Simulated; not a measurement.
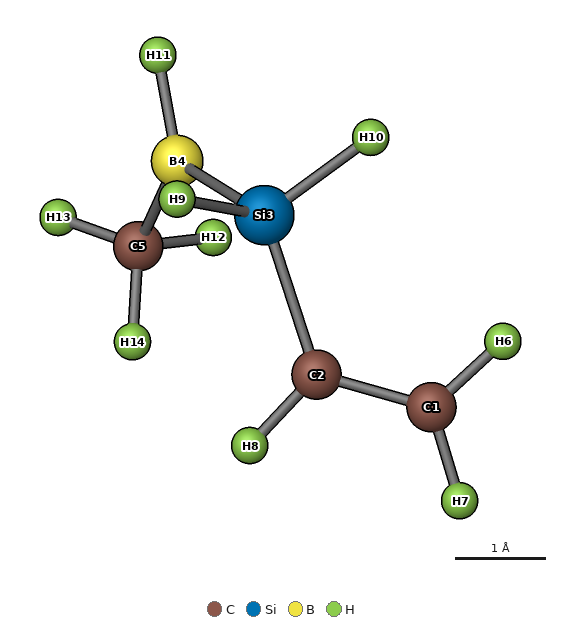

Fig. 1: The input geometry (ball-and-stick view, seen at a tilt; atoms are numbered from 1 in the order of the input). Bond lengths as drawn: B–C 1.55 Å, B–H 1.20 Å, B–Si 2.02 Å, C–C 1.33 Å, C–H 1.09 to 1.11 Å, C–Si 1.87 Å and H–Si 1.49 to 1.50 Å.

## Molecular dynamics, with input and output: C$_{3}$H$_{9}$BSi (part 1 of 3)

System: C$_{3}$H$_{9}$BSi.
Method: RKS revPBE/def2-SVP.

The geometry comes from this level: PBE0-D4/def2-TZVP. Figures and captions count atoms from 1; the log counts them from 0 in places.

Input file
```yaml
crystal:
  periodic: [false, false, false]
  atoms:
    - {symbol: C, position_ang: [-1.126230, 1.425146, 1.878786]}
    - {symbol: C, position_ang: [-0.358711, 1.325987, 0.796651]}
    - {symbol: Si, position_ang: [1.053536, 0.118209, 0.633654]}
    - {symbol: B, position_ang: [0.840886, -1.217392, -0.865616]}
    - {symbol: C, position_ang: [-0.273126, -1.154067, -1.942611]}
    - {symbol: H, position_ang: [-0.953687, 0.810952, 2.758570]}
    - {symbol: H, position_ang: [-1.957207, 2.122858, 1.939115]}
    - {symbol: H, position_ang: [-0.589103, 1.974910, -0.048297]}
    - {symbol: H, position_ang: [2.316946, 0.867415, 0.340741]}
    - {symbol: H, position_ang: [1.233319, -0.559598, 1.951410]}
    - {symbol: H, position_ang: [1.608125, -2.142293, -0.893179]}
    - {symbol: H, position_ang: [-1.045348, -1.829932, -1.530967]}
    - {symbol: H, position_ang: [-0.000336, -1.583188, -2.909621]}
    - {symbol: H, position_ang: [-0.762064, -0.188206, -2.079634]}
basis:
  gaussian: {orbitals: def2-SVP}
hamiltonian: {xc: {name: revPBE}}
md: {timestep: 0.5 fs, n_steps: 30, ensemble: nvt_nose_hoover, temperature: 1000, initial_velocities: maxwell_boltzmann, seed: 237}
```

Run as:
```bash
dft run in.yaml --threads 4 --pin off --events-out ev --progress --plain --max-ram 10444MiB
```

Log
```
Functional definition: revPBE
  name "revPBE"
  cite "Zhang & Yang, Phys. Rev. Lett. 80, 890 (1998) doi:10.1103/PhysRevLett.80.890"
  cite "Perdew, Burke & Ernzerhof, Phys. Rev. Lett. 77, 3865 (1996) doi:10.1103/PhysRevLett.77.3865"
  parameter kappa = 1.245
  parameter beta = 0.06672455060314922
  exchange = pbe_x(kappa = kappa, mu = beta*pi^2/3)
  correlation = pbe_c(beta = beta)
1346 factors; their error is unknown
mean field evaluation 1: about -11790.5243 eV, gradient 6.6e1 eV
mean field evaluation 2: about -11776.4065 eV, gradient 9.4e1 eV
mean field evaluation 4: about -11802.1969 eV, gradient 4.2e0 eV
mean field evaluation 8: about -11802.2568 eV, gradient 1.4e-1 eV
mean field evaluation 16: about -11802.1854 eV, gradient 4.7e-4 eV
mean field -11802.18539517 eV, -433.7223134638 hartree, gradient 1.9e-5 eV, S^2 0.000000; 0 other end points of the search recorded, 0 dependent functions left out
the calculation of the forces begins
reference -11802.18544533 eV, -433.7223153074 hartree; 23, 23 occupied and 96, 96 virtual orbitals, 1346 factors
md step     0: t =     0.00 fs  T =  1000.0 K  F+E_penalty+E_count = -11802.18539517 eV  E_kin = 1.551120 eV  conserved = -11800.63427518 eV  (29 SCF iters)
these checks for a lower state are left out or cut short: starts, cluster_reference, orbital_swaps, neighbouring_geometries, increment
1346 factors; their error is unknown
mean field -11802.15465456 eV, -433.7211837674 hartree, gradient 1.4e-5 eV, S^2 0.000000; 0 other end points of the search recorded, 0 dependent functions left out
the calculation of the forces begins
reference -11802.15470473 eV, -433.7211856111 hartree; 23, 23 occupied and 96, 96 virtual orbitals, 1346 factors
md step     1: t =     0.50 fs  T =   980.1 K  F+E_penalty+E_count = -11802.15465456 eV  E_kin = 1.520325 eV  conserved = -11800.63432979 eV  (31 SCF iters)
[... from here on the SCF iterations and repeated set-up lines of each step are left out, up to the last step ...]
md step     2: t =     1.00 fs  T =   918.7 K  F+E_penalty+E_count = -11802.05851562 eV  E_kin = 1.425041 eV  conserved = -11800.63347648 eV  (31 SCF iters)
md step     3: t =     1.50 fs  T =   824.7 K  F+E_penalty+E_count = -11801.91104273 eV  E_kin = 1.279149 eV  conserved = -11800.63190380 eV  (31 SCF iters)
md step     4: t =     2.00 fs  T =   714.0 K  F+E_penalty+E_count = -11801.73749980 eV  E_kin = 1.107545 eV  conserved = -11800.62998150 eV  (30 SCF iters)
md step     5: t =     2.50 fs  T =   606.2 K  F+E_penalty+E_count = -11801.56839998 eV  E_kin = 0.940236 eV  conserved = -11800.62821982 eV  (31 SCF iters)
md step     6: t =     3.00 fs  T =   518.7 K  F+E_penalty+E_count = -11801.43153433 eV  E_kin = 0.804511 eV  conserved = -11800.62712130 eV  (31 SCF iters)
md step     7: t =     3.50 fs  T =   462.6 K  F+E_penalty+E_count = -11801.34430486 eV  E_kin = 0.717506 eV  conserved = -11800.62695147 eV  (31 SCF iters)
md step     8: t =     4.00 fs  T =   439.9 K  F+E_penalty+E_count = -11801.30967603 eV  E_kin = 0.682289 eV  conserved = -11800.62760870 eV  (31 SCF iters)
md step     9: t =     4.50 fs  T =   444.3 K  F+E_penalty+E_count = -11801.31754385 eV  E_kin = 0.689122 eV  conserved = -11800.62873085 eV  (31 SCF iters)
md step    10: t =     5.00 fs  T =   464.6 K  F+E_penalty+E_count = -11801.35008397 eV  E_kin = 0.720578 eV  conserved = -11800.62992311 eV  (31 SCF iters)
md step    11: t =     5.50 fs  T =   488.3 K  F+E_penalty+E_count = -11801.38782948 eV  E_kin = 0.757467 eV  conserved = -11800.63091398 eV  (31 SCF iters)
md step    12: t =     6.00 fs  T =   505.0 K  F+E_penalty+E_count = -11801.41417033 eV  E_kin = 0.783330 eV  conserved = -11800.63155144 eV  (31 SCF iters)
md step    13: t =     6.50 fs  T =   507.6 K  F+E_penalty+E_count = -11801.41811772 eV  E_kin = 0.787281 eV  conserved = -11800.63172958 eV  (30 SCF iters)
md step    14: t =     7.00 fs  T =   493.8 K  F+E_penalty+E_count = -11801.39619256 eV  E_kin = 0.765915 eV  conserved = -11800.63137027 eV  (30 SCF iters)
md step    15: t =     7.50 fs  T =   467.0 K  F+E_penalty+E_count = -11801.35357227 eV  E_kin = 0.724363 eV  conserved = -11800.63051206 eV  (30 SCF iters)
md step    16: t =     8.00 fs  T =   435.4 K  F+E_penalty+E_count = -11801.30326083 eV  E_kin = 0.675366 eV  conserved = -11800.62941391 eV  (31 SCF iters)
md step    17: t =     8.50 fs  T =   409.5 K  F+E_penalty+E_count = -11801.26190018 eV  E_kin = 0.635112 eV  conserved = -11800.62852808 eV  (30 SCF iters)
md step    18: t =     9.00 fs  T =   397.5 K  F+E_penalty+E_count = -11801.24285700 eV  E_kin = 0.616566 eV  conserved = -11800.62826047 eV  (30 SCF iters)
md step    19: t =     9.50 fs  T =   402.1 K  F+E_penalty+E_count = -11801.25016467 eV  E_kin = 0.623699 eV  conserved = -11800.62868148 eV  (31 SCF iters)
md step    20: t =    10.00 fs  T =   419.3 K  F+E_penalty+E_count = -11801.27743169 eV  E_kin = 0.650445 eV  conserved = -11800.62947416 eV  (31 SCF iters)
md step    21: t =    10.50 fs  T =   441.6 K  F+E_penalty+E_count = -11801.31243707 eV  E_kin = 0.685048 eV  conserved = -11800.63018131 eV  (31 SCF iters)
md step    22: t =    11.00 fs  T =   461.9 K  F+E_penalty+E_count = -11801.34391284 eV  E_kin = 0.716538 eV  conserved = -11800.63050724 eV  (31 SCF iters)
md step    23: t =    11.50 fs  T =   476.6 K  F+E_penalty+E_count = -11801.36613362 eV  E_kin = 0.739210 eV  conserved = -11800.63042835 eV  (31 SCF iters)
md step    24: t =    12.00 fs  T =   485.7 K  F+E_penalty+E_count = -11801.37954894 eV  E_kin = 0.753354 eV  conserved = -11800.63010149 eV  (32 SCF iters)
md step    25: t =    12.50 fs  T =   492.1 K  F+E_penalty+E_count = -11801.38864163 eV  E_kin = 0.763265 eV  conserved = -11800.62971042 eV  (32 SCF iters)
md step    26: t =    13.00 fs  T =   499.4 K  F+E_penalty+E_count = -11801.39918806 eV  E_kin = 0.774597 eV  conserved = -11800.62937918 eV  (32 SCF iters)
md step    27: t =    13.50 fs  T =   510.8 K  F+E_penalty+E_count = -11801.41628268 eV  E_kin = 0.792386 eV  conserved = -11800.62916620 eV  (32 SCF iters)
md step    28: t =    14.00 fs  T =   528.6 K  F+E_penalty+E_count = -11801.44330090 eV  E_kin = 0.819985 eV  conserved = -11800.62910197 eV  (32 SCF iters)
md step    29: t =    14.50 fs  T =   553.4 K  F+E_penalty+E_count = -11801.48132856 eV  E_kin = 0.858454 eV  conserved = -11800.62921786 eV  (31 SCF iters)
these checks for a lower state are left out or cut short: starts, cluster_reference, orbital_swaps, neighbouring_geometries, increment
1346 factors; their error is unknown
mean field -11801.52864734 eV, -433.6981784263 hartree, gradient 1.1e-5 eV, S^2 0.000000; 0 other end points of the search recorded, 0 dependent functions left out
the calculation of the forces begins
reference -11801.52869762 eV, -433.6981802739 hartree; 23, 23 occupied and 96, 96 virtual orbitals, 1346 factors
1346 factors; their error is unknown
mean field evaluation 256: about -11801.5531 eV, gradient 3.6e0 eV
mean field -11801.52864734 eV, -433.6981784263 hartree, gradient 1.4e-5 eV, S^2 0.000000; 1 other end points of the search recorded, 0 dependent functions left out
the calculation of the forces begins
reference -11801.52869762 eV, -433.6981802739 hartree; 23, 23 occupied and 96, 96 virtual orbitals, 1346 factors
md step    30: t =    15.00 fs  T =   584.1 K  F+E_penalty+E_count = -11801.52864734 eV  E_kin = 0.906049 eV  conserved = -11800.62954809 eV  (30 SCF iters)
```

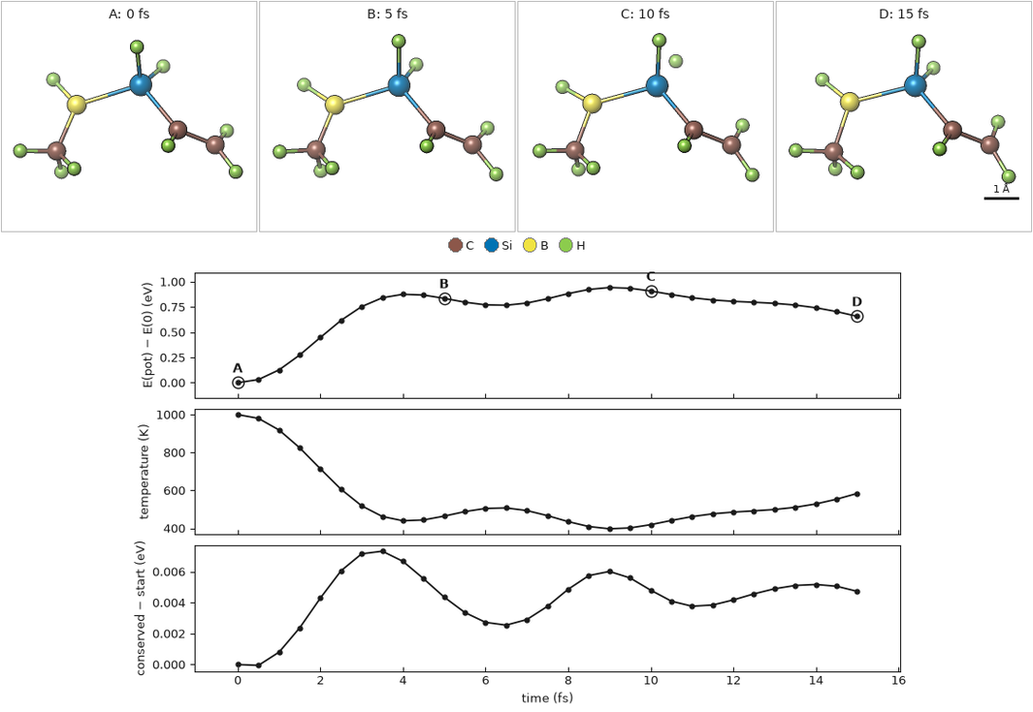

Fig. 2: Frames of the molecular dynamics (ball-and-stick, seen at a tilt) above the curves, on which the letters mark them. The trajectory kept here has 31 frames over 15 fs. The temperature starts at 1000 K, ranges from 397 to 1000 K and averages 473 K over the second half. The potential energy ends 0.657 eV above its first value. The conserved quantity stays within 0.0074 eV. After an unweighted best fit of the last frame on the first, the root-mean-square displacement is 0.20 Å, and H9 has moved furthest (0.38 Å).

```
Total energy: -11801.52869762 eV, -433.6981802739 hartree
Atom 0 at    -1.127273     1.403988     1.887916 Å, force     1.338574    -0.237515    -1.224688 eV/Å
Atom 1 at    -0.352707     1.427953     0.727252 Å, force    -1.184847    -0.112902     0.299850 eV/Å
Atom 2 at     1.029291     0.095610     0.636057 Å, force     0.415487    -0.502023     0.939130 eV/Å
Atom 3 at     0.942655    -1.191977    -0.912488 Å, force    -0.989069    -0.258655    -0.259695 eV/Å
Atom 4 at    -0.314889    -1.142029    -1.877431 Å, force     0.009744    -0.092734     0.179047 eV/Å
Atom 5 at    -0.665684     0.769161     2.738228 Å, force    -1.281497     0.912075    -0.784297 eV/Å
Atom 6 at    -2.109262     1.954914     1.940864 Å, force     0.725912    -0.299548     0.445441 eV/Å
Atom 7 at    -0.654047     2.041742    -0.232393 Å, force     0.353718    -0.962931     1.651262 eV/Å
Atom 8 at     2.367052     0.702231     0.719688 Å, force     0.744364     0.523288    -0.211959 eV/Å
Atom 9 at     1.196205    -0.818403     1.948394 Å, force    -0.629928     0.728775    -0.801674 eV/Å
Atom 10 at     1.663055    -2.175927    -1.066555 Å, force     0.191595     0.318319     0.176994 eV/Å
Atom 11 at    -0.969177    -1.962990    -1.450838 Å, force     0.178306     0.242396     0.001932 eV/Å
Atom 12 at    -0.002793    -1.604588    -2.867168 Å, force    -0.643893     0.877154     0.262199 eV/Å
Atom 13 at    -0.952053    -0.182455    -1.824881 Å, force     0.771534    -1.135699    -0.673542 eV/Å
Dipole moment:    -0.284709    -0.008488    -0.171231 e Å
```

Trajectory as extended XYZ (Å, eV, eV/Å), 31 frames, from step=0 to step=30
```
14
Properties=species:S:1:pos:R:3:forces:R:3 step=0 time_fs=0.0 energy=-11802.18540 temperature=1000.0
C    -1.1262    1.4251    1.8788   -0.4145   0.0757   0.5406
C    -0.3587    1.3260    0.7967    0.5042  -0.1116  -0.5065
Si    1.0535    0.1182    0.6337    0.0851  -0.1834  -0.1315
B     0.8409   -1.2174   -0.8656   -0.0240   0.1707   0.1188
C    -0.2731   -1.1541   -1.9426    0.1659   0.0905   0.0348
H    -0.9537    0.8110    2.7586    0.0651  -0.3375   0.5380
H    -1.9572    2.1229    1.9391   -0.5025   0.4059   0.0585
H    -0.5891    1.9749   -0.0483   -0.1041   0.3563  -0.4904
H     2.3169    0.8674    0.3407    0.3164   0.1649  -0.0592
H     1.2333   -0.5596    1.9514    0.0779  -0.1547   0.3052
H     1.6081   -2.1423   -0.8932    0.3349  -0.3984   0.0001
H    -1.0453   -1.8299   -1.5310   -0.3520  -0.3220   0.1851
H    -0.0003   -1.5832   -2.9096    0.1308  -0.2489  -0.5121
H    -0.7621   -0.1882   -2.0796   -0.2833   0.4924  -0.0813
14
Properties=species:S:1:pos:R:3:forces:R:3 step=1 time_fs=0.5 energy=-11802.15466 temperature=980.1
C    -1.1240    1.4254    1.8734   -0.4668  -0.3215   1.3951
C    -0.3591    1.3283    0.7968    0.5711   0.2403  -1.2330
Si    1.0512    0.1168    0.6347    0.1861   0.1778  -0.7356
B     0.8407   -1.2134   -0.8691    0.2407  -0.0595   0.2157
C    -0.2700   -1.1576   -1.9349   -0.2172   0.6003  -0.3166
H    -0.9473    0.8139    2.7739    0.0419  -0.1106   0.0618
H    -1.9659    2.1004    1.9581   -0.6012   0.5749  -0.0413
H    -0.5911    1.9911   -0.0604    0.0073  -0.0317  -0.0385
H     2.3295    0.8611    0.3624    0.2123   0.1349  -0.0851
H     1.2407   -0.5517    1.9138    0.1124  -0.4809   0.9414
H     1.5968   -2.1573   -0.9185    0.2709  -0.2167   0.0814
H    -1.0422   -1.8337   -1.5228   -0.3449  -0.3043   0.1455
H    -0.0031   -1.5634   -2.9143    0.1541  -0.3543  -0.4548
H    -0.7597   -0.1806   -2.0859   -0.1664   0.1513   0.0640
14
Properties=species:S:1:pos:R:3:forces:R:3 step=2 time_fs=1.0 energy=-11802.05852 temperature=918.7
C    -1.1218    1.4256    1.8683   -0.5869  -0.6168   2.1928
C    -0.3593    1.3306    0.7967    0.6409   0.5549  -1.8835
Si    1.0488    0.1155    0.6358    0.2783   0.5781  -1.3868
B     0.8407   -1.2094   -0.8726    0.5211  -0.3065   0.3119
C    -0.2668   -1.1611   -1.9273   -0.6082   1.0441  -0.7163
H    -0.9409    0.8166    2.7894    0.0224   0.0843  -0.3793
H    -1.9759    2.0792    1.9769   -0.6239   0.6728  -0.1403
H    -0.5931    2.0072   -0.0725    0.1039  -0.3822   0.3611
H     2.3426    0.8551    0.3838    0.0980   0.1008  -0.1115
H     1.2484   -0.5450    1.8784    0.1641  -0.8400   1.6221
H     1.5860   -2.1729   -0.9437    0.1993  -0.0177   0.1683
H    -1.0398   -1.8382   -1.5143   -0.3106  -0.2637   0.0920
H    -0.0055   -1.5445   -2.9200    0.1603  -0.4337  -0.3410
H    -0.7577   -0.1726   -2.0920   -0.0588  -0.1744   0.2104
```

Time and hardware: the run behind this (14 atoms in its input) took 39 s on 4 threads of Arm Neoverse V2. The host was shared, so the time is rough. The program was a development build.
